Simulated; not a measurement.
# How the atoms sit in Ba₃Mn₂O₈

Ba₃Mn₂O₈ (space group R3̄m, No. 166), with a = 5.655 Å and c = 21.232 Å. The picture shows the structure after relaxing cell and atoms with PBEsol.

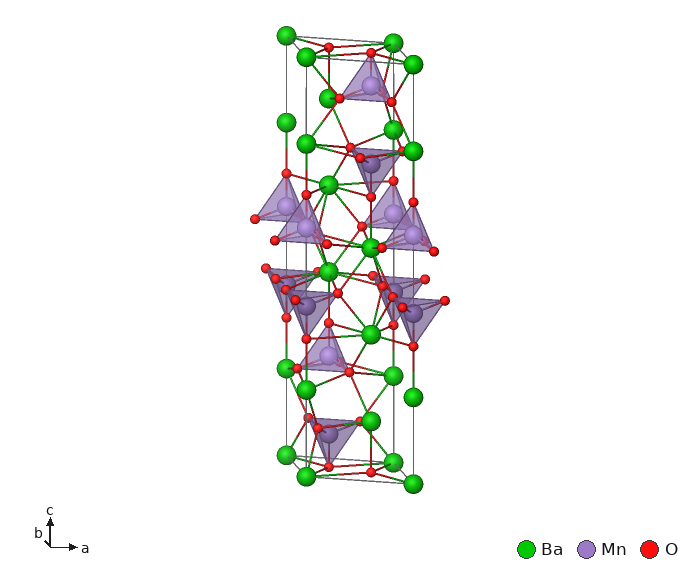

The Mn atoms sit inside the shaded polyhedra. The frame is the conventional cell. Atoms beyond the cell are drawn where they complete the neighbours of those inside.

Of the 9 Ba atoms in the cell, 3 have twelve O neighbours, six at 2.73 Å and six at 3.27 Å, at the corners of a distorted icosahedron. The other 6 have ten O neighbours, one at 2.58 Å and nine at 2.80–2.88 Å. Each Mn has four O neighbours, 1.67–1.69 Å away, at the corners of a tetrahedron. No two MnO₄ tetrahedra have an atom in common. Each O is bound to four Ba and one Mn. The bonds link all atoms into one three-dimensional net.

The conventional cell holds 3 formula units in 588.1 Å³, which makes a density of 5.50 g/cm³.

Cost of the run (cell relaxation, PBEsol, spin-polarised, Ba3Mn2O8, 13 atoms, k-mesh 6×6×6, cutoff 1306.1 eV): 8.6 min of wall time on 8 threads of Arm Neoverse V1, shared host.
